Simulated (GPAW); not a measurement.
# XANES of BaF₂ at the F K edge

Frankdicksonite (BaF₂) (space group Fm3̄m, No. 225), with a = 6.200 Å. Nearest to the absorbing atom are four Ba at 2.68 Å and six F at 3.10 Å. The F K edge was computed with LDA in GPAW, from dipole transitions into the empty bands. One of the 12 atoms of the repeated cell carries a full core hole. Each line is drawn as a Gaussian of 0.9 eV full width that widens to 3.5 eV at 25 eV.

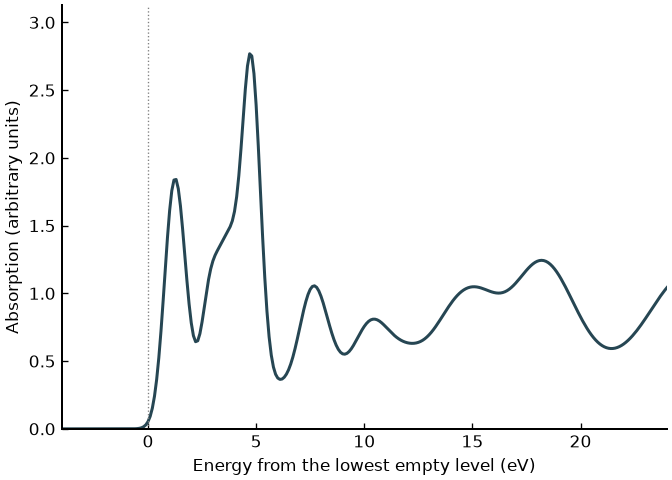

## Read from the plot

1. At what energy does the curve first reach half of its greatest height?
2. Where does the second highest maximum lie, and how high is it beside the highest?
3. At what energy does the absorption peak in the range shown?
4. Which states does this edge probe?

## Answers

1. At about 0.9 eV.
2. At 1.3 eV, with 67 % of the height.
3. 4.7 eV above the lowest empty level.
4. The curve maps the empty p states around the F atom, as the electron comes from a 1s level.

The holes repeat every 6.2 Å, close enough that they may still act on each other.

What the underlying runs cost (GPAW, LDA, BaF2, cutoff 500 eV), all on 2 MPI ranks of Arm Neoverse V1, shared host:

| run | atoms | k-mesh | spectrum's k-mesh | empty bands | core hole | wall time |
| --- | --- | --- | --- | --- | --- | --- |
| SCF | 3 | 7×7×7 | – | – | – | 9.8 s |
| core-level spectrum | 12 | 3×3×3 | 4×4×4 | 144 | FCH | 3.9 min |
